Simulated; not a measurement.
# CdSe: from ε₂ to the dielectric constant ε∞

Cadmoselite (CdSe), hexagonal, space group P6₃mc (No. 186), a = 4.300 Å and c = 7.020 Å. The program computed the response with PBE, from independent transitions between the bands, on a mesh of 9 × 9 × 5 k-points, with Gaussian lines of 0.17 eV full width. The field points across the optic axis.

All transitions between bands add to the electrons' share of the dielectric constant, ε∞, each weighted by the inverse of its energy.

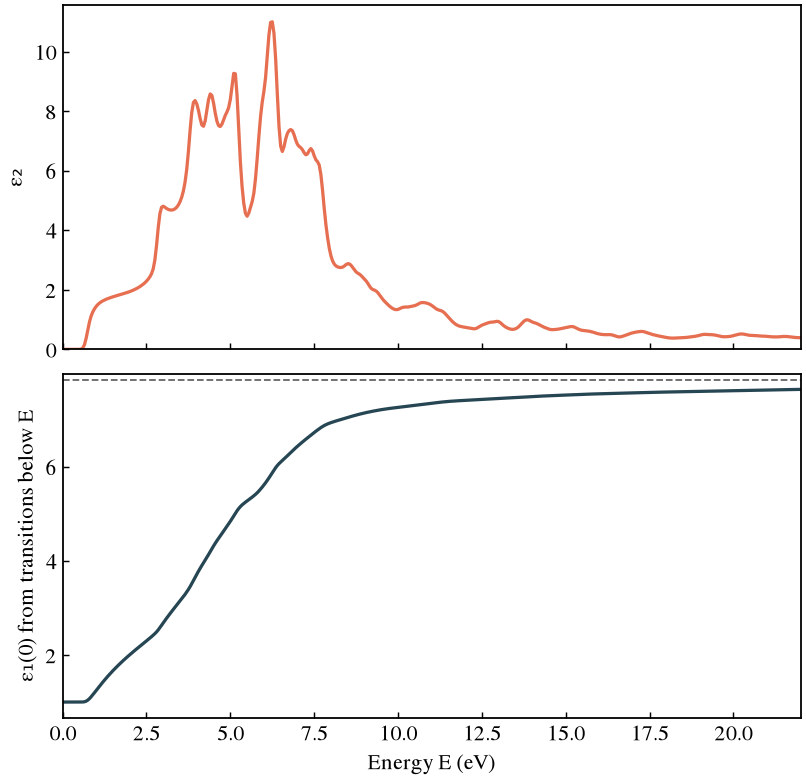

The lower curve adds up the transitions by ε₁(0) = 1 + (2/π) ∫ ε₂(E)/E dE, from zero to the energy on the axis. The dashed line marks where the run's own curve of ε₁ starts, 7.86. Half of what exceeds 1 is reached at 4.6 eV; transitions above 8 eV add 0.92. The integral ends at 7.65, so a small part comes from transitions beyond the plot. Weighted with E instead of 1/E, the same integral counts electrons: up to 22 eV it comes to 9.4 electrons for each CdSe.

Local fields, left out here, as a rule lower ε∞. The attraction between electron and hole is left out; it would move strength to lower energies. PBE as a rule gives too small a gap, and with it too large a dielectric constant.

Measured cost: 78 s on 4 threads of Intel Xeon 6975P-C (Granite Rapids), shared host (SCF and optical response, PBE, CdSe, 4 atoms, k-mesh 6×6×3, cutoff 420 eV, dense mesh 9×9×5).
